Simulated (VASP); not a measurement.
# A vacancy on the Cd site in a supercell of KCdCO3F

Wanted: what a vacancy on the Cd site costs in KCdCO3F and how the lattice relaxes round it. The start is a cell from a database of measured crystal structures.

Calculated with VASP 6.6.1; SCAN; plane waves and PAW (Cd, K_pv, F, O, C), in the first sound run; inputs show where later runs differ.

### Step 1. The host crystal

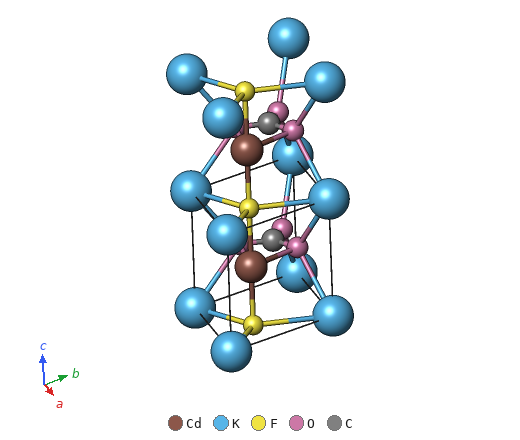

The cell as given, slightly off an axis (cadmium brown, potassium blue, fluorine yellow, oxygen pink, carbon grey). 1×1×2 cells are drawn. Some periodic images of atoms are drawn too.

### Step 2. The host at zero pressure

The later steps need the crystal at this functional's own lattice; a raised cutoff keeps the stress reliable while the cell changes.

INCAR reads:

```
SYSTEM = KCdCO3F
PREC = Accurate
ENCUT = 520
EDIFF = 1E-06
NELM = 120
ISMEAR = 0
SIGMA = 0.05
LREAL = .FALSE.
ALGO = Normal
METAGGA = SCAN
LASPH = .TRUE.
NBANDS = 31
LORBIT = 11
LWAVE = .FALSE.
LCHARG = .FALSE.
KPAR = 4
IBRION = 2
NSW = 40
ISIF = 3
EDIFFG = -0.02
POTIM = 0.4
```

POSCAR reads:

```
KCdCO3F
1.0
    5.1324000000      0.0000000000      0.0000000000
   -2.5662000000      4.4447887824      0.0000000000
    0.0000000000      0.0000000000      4.4324000000
Cd K F O C
1 1 1 3 1
Direct
    0.6666666667      0.3333333333      0.5000000000
    0.0000000000      0.0000000000      0.0000000000
    0.6666666667      0.3333333333      0.0000000000
    0.6150000000      0.8075000000      0.5000000000
    0.1925000000      0.8075000000      0.5000000000
    0.1925000000      0.3850000000      0.5000000000
    0.3333333333      0.6666666667      0.5000000000
```

KPOINTS reads:

```
Automatic mesh
0
Gamma
4 4 4
0 0 0
```

Potentials, in the order of the species: Cd, K_pv, F, O and C (PBE family, release 64).

Run with:

```bash
> mpirun -np 4 vasp_std
```

Output:

```text
[banner, memory and clock lines left out]
running    4 mpi-ranks, on    1 nodes
 distrk:  each k-point on    1 cores,    4 groups
 distr:  one band on    1 cores,    1 groups

 POSCAR found type information on POSCAR CdK F O C
 POSCAR found :  5 types and       7 ions
|                                                                             |
|               ----> ADVICE to this user running VASP <----                  |
|                                                                             |
|     You enforced a specific xc type in the INCAR file but a different       |
|     [... a line on the potential file left out ...]
|     I HOPE YOU KNOW WHAT YOU ARE DOING!                                     |
|                                                                             |

 LDA part: xc-table for (None), standard interpolation
 POSCAR, INCAR and KPOINTS ok, starting setup
 FFT: planning ... GRIDC
 FFT: planning ... GRID_SOFT
 FFT: planning ... GRID
 WAVECAR not read
 entering main loop
       N       E                     dE             d eps       ncg     rms          rms(c)
DAV:   1     0.355257948320E+03    0.35526E+03   -0.25308E+04   792   0.153E+03
DAV:   2    -0.723046906908E+02   -0.42756E+03   -0.40916E+03   916   0.395E+02
DAV:   3    -0.102594222444E+03   -0.30290E+02   -0.30111E+02   898   0.112E+02
DAV:   4    -0.102927537313E+03   -0.33331E+00   -0.33314E+00   856   0.124E+01
DAV:   5    -0.102932359609E+03   -0.48223E-02   -0.48219E-02   940   0.140E+00    0.136E+01
DAV:   6    -0.836820877082E+02    0.19250E+02   -0.12091E+01   962   0.509E+01    0.973E+00
DAV:   7    -0.839552301159E+02   -0.27314E+00   -0.51858E+00   877   0.149E+01    0.611E+00
DAV:   8    -0.840277669068E+02   -0.72537E-01   -0.69042E-01   892   0.797E+00    0.203E+00
DAV:   9    -0.840091606507E+02    0.18606E-01   -0.16533E-01   893   0.357E+00    0.392E-01
DAV:  10    -0.840127937157E+02   -0.36331E-02   -0.34382E-02   842   0.127E+00    0.378E-01
DAV:  11    -0.840112316633E+02    0.15621E-02   -0.28779E-03   863   0.425E-01    0.205E-01
DAV:  12    -0.840104819571E+02    0.74971E-03   -0.21085E-03   779   0.329E-01    0.448E-02
DAV:  13    -0.840105484596E+02   -0.66503E-04   -0.14677E-04   857   0.120E-01    0.423E-02
DAV:  14    -0.840105715271E+02   -0.23068E-04   -0.58072E-05   835   0.502E-02    0.209E-02
DAV:  15    -0.840106426682E+02   -0.71141E-04   -0.26731E-05   870   0.341E-02    0.484E-03
DAV:  16    -0.840106410690E+02    0.15992E-05   -0.58842E-07   512   0.699E-03    0.199E-03
DAV:  17    -0.840106399401E+02    0.11289E-05   -0.37577E-07   554   0.469E-03    0.144E-03
DAV:  18    -0.840106408113E+02   -0.87115E-06   -0.42963E-08   421   0.259E-03
   1 F= -.84010641E+02 E0= -.84010641E+02  d E =-.840106E+02
 curvature:   0.00 expect dE= 0.000E+00 dE for cont linesearch  0.000E+00
 trial: gam= 0.00000 g(F)=  0.917E+00 g(S)=  0.105E+00 ort = 0.000E+00 (trialstep = 0.100E+01)
 search vector abs. value=  0.102E+01
 bond charge predicted
       N       E                     dE             d eps       ncg     rms          rms(c)
DAV:   1    -0.825763285385E+02    0.14343E+01   -0.20694E+02   751   0.912E+01    0.623E+00
DAV:   2    -0.835053922306E+02   -0.92906E+00   -0.96188E+00   891   0.208E+01    0.328E+00
DAV:   3    -0.833623291523E+02    0.14306E+00   -0.35859E-01   856   0.399E+00    0.200E+00
DAV:   4    -0.833356021989E+02    0.26727E-01   -0.15775E-01   856   0.261E+00    0.979E-01
DAV:   5    -0.833326525145E+02    0.29497E-02   -0.19307E-02   884   0.112E+00    0.440E-01
DAV:   6    -0.833322502448E+02    0.40227E-03   -0.41847E-03   835   0.442E-01    0.159E-01
DAV:   7    -0.833318886236E+02    0.36162E-03   -0.16244E-03   849   0.290E-01    0.448E-02
DAV:   8    -0.833318736291E+02    0.14995E-04   -0.17840E-04   807   0.106E-01    0.220E-02
DAV:   9    -0.833318656108E+02    0.80183E-05   -0.25838E-05   849   0.332E-02    0.441E-03
DAV:  10    -0.833318674801E+02   -0.18694E-05   -0.25867E-06   783   0.107E-02    0.244E-03
DAV:  11    -0.833318693919E+02   -0.19118E-05   -0.37095E-07   491   0.545E-03    0.113E-03
DAV:  12    -0.833318692964E+02    0.95507E-07   -0.96845E-08   470   0.300E-03
   2 F= -.83331869E+02 E0= -.83331869E+02  d E =0.678772E+00
[... from here on, the cycles between the ionic steps are left out ...]
   3 F= -.84138999E+02 E0= -.84138999E+02  d E =-.128358E+00
   4 F= -.84139246E+02 E0= -.84139246E+02  d E =-.128605E+00
   5 F= -.84165321E+02 E0= -.84165321E+02  d E =-.260754E-01
   6 F= -.84174460E+02 E0= -.84174460E+02  d E =-.352144E-01
   7 F= -.84174754E+02 E0= -.84174754E+02  d E =-.355084E-01
   8 F= -.84177900E+02 E0= -.84177900E+02  d E =-.314621E-02
   9 F= -.84179459E+02 E0= -.84179459E+02  d E =-.470468E-02
  10 F= -.84179324E+02 E0= -.84179324E+02  d E =-.456955E-02
  11 F= -.84179929E+02 E0= -.84179929E+02  d E =-.517514E-02
  12 F= -.84181079E+02 E0= -.84181079E+02  d E =-.115001E-02
 trial-energy change:   -0.001150  1 .order   -0.001123   -0.001791   -0.000456
 step:   0.3437(harm=  0.3558)  dis= 0.00066  next Energy=   -84.181147 (dE=-0.122E-02)
 bond charge predicted
       N       E                     dE             d eps       ncg     rms          rms(c)
DAV:   1    -0.841813152374E+02   -0.23562E-03   -0.12847E-02   744   0.817E-01    0.907E-02
DAV:   2    -0.841811670636E+02    0.14817E-03   -0.25729E-04   877   0.156E-01    0.492E-02
DAV:   3    -0.841811485862E+02    0.18477E-04   -0.67972E-05   872   0.765E-02    0.154E-02
DAV:   4    -0.841811609166E+02   -0.12330E-04   -0.16484E-05   891   0.370E-02    0.621E-03
DAV:   5    -0.841811618331E+02   -0.91644E-06   -0.16188E-06   583   0.101E-02
  13 F= -.84181162E+02 E0= -.84181162E+02  d E =-.123260E-02
 curvature:  -0.54 expect dE=-0.119E-04 dE for cont linesearch -0.107E-05
 trial: gam=-0.02032 g(F)=  0.801E-05 g(S)=  0.143E-04 ort = 0.203E-03 (trialstep = 0.281E+00)
 search vector abs. value=  0.226E-04
 reached required accuracy - stopping structural energy minimisation
```

Run time: 5.5 min. Hardware: 4 MPI ranks of Intel Xeon 6975P-C (Granite Rapids), shared host; peak memory 1.1 GiB; 21 min of CPU time.

The logs omit lines about the potential files and the build; timing stands in the text.

From OUTCAR (step 2):

```text
ion  position               nearest neighbor table
   1  0.667  0.333  0.500-   3 2.22   3 2.22   6 2.58   4 2.58   5 2.58   5 2.58   6 2.58   4 2.58
                             2 3.70   2 3.70   2 3.70   2 3.70   2 3.70   2 3.70
   2  0.000  0.000  0.000-   4 2.80   4 2.80   5 2.80   5 2.80   6 2.80   6 2.80   3 2.96   3 2.96
                             3 2.96   7 3.70   1 3.70   7 3.70   1 3.70   1 3.70   1 3.70   7 3.70
   3  0.667  0.333  0.000-   1 2.22   1 2.22   2 2.96   2 2.96   2 2.96
   4  0.615  0.807  0.500-   7 1.25   1 2.58   1 2.58   2 2.80   2 2.80
   5  0.193  0.807  0.500-   7 1.25   1 2.58   1 2.58   2 2.80   2 2.80
   6  0.193  0.385  0.500-   7 1.25   1 2.58   1 2.58   2 2.80   2 2.80
   7  0.333  0.667  0.500-   5 1.25   4 1.25   6 1.25   2 3.70   2 3.70   2 3.70   2 3.70   2 3.70
                             2 3.70

  LATTYP: Found a hexagonal cell.
 ALAT       =     5.1324000000
 C/A-ratio  =     0.8636115657

 Subroutine GETGRP returns: Found 12 space group operations
 (whereof 12 operations were pure point group operations)

The static configuration has the point symmetry D_3h.

 Found     12 irreducible k-points:

   k-points           NKPTS =     12   k-points in BZ     NKDIM =     12   number of bands    NBANDS=     31

   dimension x,y,z NGX =    40 NGY =   40 NGZ =   36
   dimension x,y,z NGXF=    80 NGYF=   80 NGZF=   72

   ENCUT  =  520.0 eV  38.22 Ry    6.18 a.u.   9.54  9.54  8.24*2*pi/ulx,y,z

   NELECT =      48.0000    total number of electrons

 k-points in reciprocal lattice and weights: Automatic mesh
   0.00000000  0.00000000  0.00000000       0.016
   0.25000000 -0.00000000  0.00000000       0.094
   0.50000000 -0.00000000  0.00000000       0.047
   0.25000000  0.25000000  0.00000000       0.094
   0.00000000  0.00000000  0.25000000       0.031
   0.25000000 -0.00000000  0.25000000       0.188
   0.50000000 -0.00000000  0.25000000       0.094
   0.25000000  0.25000000  0.25000000       0.188
   0.00000000  0.00000000  0.50000000       0.016
   0.25000000 -0.00000000  0.50000000       0.094
   0.50000000 -0.00000000  0.50000000       0.047
   0.25000000  0.25000000  0.50000000       0.094

 average (electrostatic) potential at core
       1 -46.1396       2 -15.5317       3 -83.5147       4 -79.0426       5 -79.0426
       6 -79.0426       7 -59.3872

 E-fermi :  -0.8899

 k-point     1 :       0.0000    0.0000    0.0000
  band No.  band energies     occupation
    ...
     20      -2.8983      2.00000
     21      -2.8982      2.00000
     22      -2.6073      2.00000
     23      -2.6073      2.00000
     24      -1.1073      2.00000
     25       1.4076      0.00000
     26       5.4675      0.00000
     27       5.6284      0.00000
     28       8.6348      0.00000
     29       8.6348      0.00000
    ...

 k-point     2 :       0.2500   -0.0000    0.0000
  band No.  band energies     occupation
    ...
     20      -3.5566      2.00000
     21      -2.9811      2.00000
     22      -2.5949      2.00000
     23      -2.5832      2.00000
     24      -1.1860      2.00000
     25       2.4083      0.00000
     26       5.4918      0.00000
     27       5.7270      0.00000
     28       8.5991      0.00000
     29       8.9376      0.00000
    ...

 k-point     3 :       0.5000   -0.0000    0.0000
  band No.  band energies     occupation
    ...
     20      -4.1332      2.00000
     21      -3.1197      2.00000
     22      -2.5826      2.00000
     23      -2.5601      2.00000
     24      -1.2146      2.00000
     25       3.7039      0.00000
     26       5.3774      0.00000
     27       5.5275      0.00000
     28       8.2340      0.00000
     29       9.2542      0.00000
    ...

  Total        0.0186402      0.0186402      0.0435616      0.0000000     -0.0000000      0.0000000
  in kB        0.3056909      0.3056909      0.7143917      0.0000000     -0.0000000      0.0000000
  external PRESSURE =       0.4419245 kB  Pullay stress =       0.0000000 kB

  energy-cutoff  :      520.00
  volume of cell :       97.70
      direct lattice vectors                 reciprocal lattice vectors
     5.040317962 -0.000000000 -0.000000000     0.198400182  0.114546398  0.000000000
    -2.520158981  4.365043399 -0.000000000     0.000000000  0.229092797  0.000000000
     0.000000000 -0.000000000  4.440492499     0.000000000  0.000000000  0.225200245

 POSITION                                       TOTAL-FORCE (eV/Angst)
 -----------------------------------------------------------------------------------
      2.52016      1.45501      2.22025        -0.000000     -0.000000      0.000000
      0.00000      0.00000     -0.00000        -0.000000     -0.000000      0.000000
      2.52016      1.45501     -0.00000        -0.000000     -0.000000      0.000000
      1.11227      3.55220      2.22025        -0.007202     -0.004158      0.000000
     -1.11227      3.55220      2.22025         0.007202     -0.004158     -0.000000
      0.00000      1.62570      2.22025         0.000000      0.008316     -0.000000
     -0.00000      2.91003      2.22025        -0.000000      0.000000      0.000000
 -----------------------------------------------------------------------------------
    total drift:                                0.000019     -0.000011      0.000000

  FREE ENERGIE OF THE ION-ELECTRON SYSTEM (eV)
  ---------------------------------------------------
  free  energy   TOTEN  =       -84.1811618331 eV

  energy  without entropy=      -84.1811618331  energy(sigma->0) =      -84.18116183

 reached required accuracy - stopping structural energy minimisation

 total charge
# of ion       s       p       d       tot
------------------------------------------
    1        0.241   0.187   9.685  10.113
    2        0.066   6.103   0.073   6.242
    3        1.740   4.365   0.000   6.105
    4        1.585   3.598   0.000   5.182
    5        1.585   3.598   0.000   5.182
    6        1.585   3.598   0.000   5.182
    7        0.867   1.709   0.000   2.576
--------------------------------------------------
tot          7.668  23.156   9.758  40.583

[... 3 further parts left out ...]
```

The gap is read on the k-mesh alone, so it is an upper bound where the band edges lie off the mesh. The PAW data sets were made with PBE, which is usual practice but a small mismatch for other functionals. The run keeps the 12 symmetry operations of its start, so it cannot find a distortion of lower symmetry.

Step by step:

| step | energy less that of the first step (eV) | largest force (eV/Å) | pressure (GPa) | volume (Å³) |
| --- | --- | --- | --- | --- |
| 1 | 0.0000 | 2.8136 | 2.61 | 101.11 |
| 2 | 0.6788 | 4.8551 | -11.96 | 103.88 |
| 3 | -0.1284 | 0.0540 | -2.51 | 101.83 |
| 4 | -0.1286 | 0.1475 | -2.33 | 101.81 |
| 5 | -0.1547 | 0.1064 | -1.18 | 99.81 |
| 6 | -0.1638 | 0.0490 | 0.44 | 97.38 |
| 7 | -0.1641 | 0.0552 | 0.28 | 97.61 |
| 8 | -0.1673 | 0.0438 | 0.04 | 97.67 |
| 9 | -0.1688 | 0.1303 | -0.16 | 97.73 |
| 10 | -0.1687 | 0.3019 | -0.56 | 97.83 |
| 11 | -0.1693 | 0.2021 | -0.33 | 97.77 |
| 12 | -0.1704 | 0.0535 | -0.04 | 97.71 |
| 13 | -0.1705 | 0.0083 | 0.04 | 97.70 |

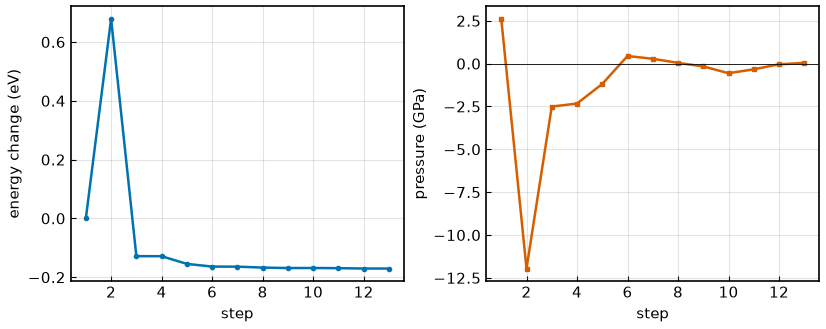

Energy and pressure along the relaxation.

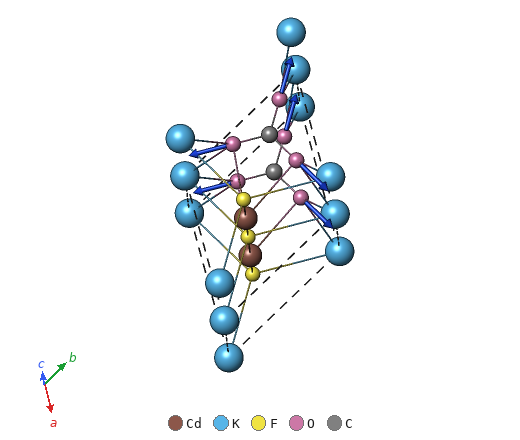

Displacements in the relaxation, exaggerated, measured against the changing cell; the longest in the cell stands for 0.05 Å. 1×1×2 cells are drawn. Some periodic images of atoms are drawn too.

| conventional cell, symmetrised | before | after | change |
| --- | --- | --- | --- |
| a (Å) | 5.132 | 5.040 | -1.8 % |
| b (Å) | 5.132 | 5.040 | -1.8 % |
| c (Å) | 4.432 | 4.440 | +0.2 % |
| volume (Å³/atom) | 14.44 | 13.96 | -3.4 % |

The atoms that moved most (Å, as changes of fractional coordinates times the final cell):

| atom | dx | dy | dz | length |
| --- | --- | --- | --- | --- |
| O6 | 0.000 | -0.055 | 0.000 | 0.055 |
| O4 | 0.047 | 0.027 | 0.000 | 0.055 |
| O5 | -0.047 | 0.027 | 0.000 | 0.055 |

Final coordinates:

```cif
data_structure
_symmetry_space_group_name_H-M 'P 1'
_symmetry_Int_Tables_number 1
_cell_length_a 5.0403
_cell_length_b 5.0403
_cell_length_c 4.4405
_cell_angle_alpha 90.000
_cell_angle_beta 90.000
_cell_angle_gamma 120.000
_cell_volume 97.70
loop_
_atom_site_label
_atom_site_type_symbol
_atom_site_fract_x
_atom_site_fract_y
_atom_site_fract_z
_atom_site_occupancy
Cd1 Cd 0.66667 0.33333 0.50000 1
K2 K 0.00000 0.00000 0.00000 1
F3 F 0.66667 0.33333 0.00000 1
O4 O 0.62756 0.81378 0.50000 1
O5 O 0.18622 0.81378 0.50000 1
O6 O 0.18622 0.37244 0.50000 1
C7 C 0.33333 0.66667 0.50000 1
```

A gap read on the k-mesh alone can miss the band edges.

This step gave:

```yaml
electronic_cycles: 137
electrons: 48
free_energy_toten: -84.1812 eV
fermi_energy: -0.8899 eV
metallic: no
gap_on_the_k_mesh: 2.511 eV
least_direct_gap_on_the_k_mesh: 2.515 eV
```

The run ended after 13 ionic steps, 0.171 eV below its first step, once forces and stress met EDIFFG = -0.02.

(Continued in part 2 of 7.)

[Lines on the potential files, build, host, timing and source positions are cut from VASP's logs without a mark.]

[Logs are printed without paths, hosts, clocks, repeated set-up lines and the standing remarks that a program may print on its own settings, such as how far it seeks lower states.]

[Hosts, paths, dates, database ids (printed as entryN), source tags and the programs' standing remarks are cut or masked in the printed files.]

[Runs that stopped without an error message from VASP are left out.]

[In band tables of VASP the shares of atoms and orbitals are scaled to a sum of 1 inside the atoms' spheres.]
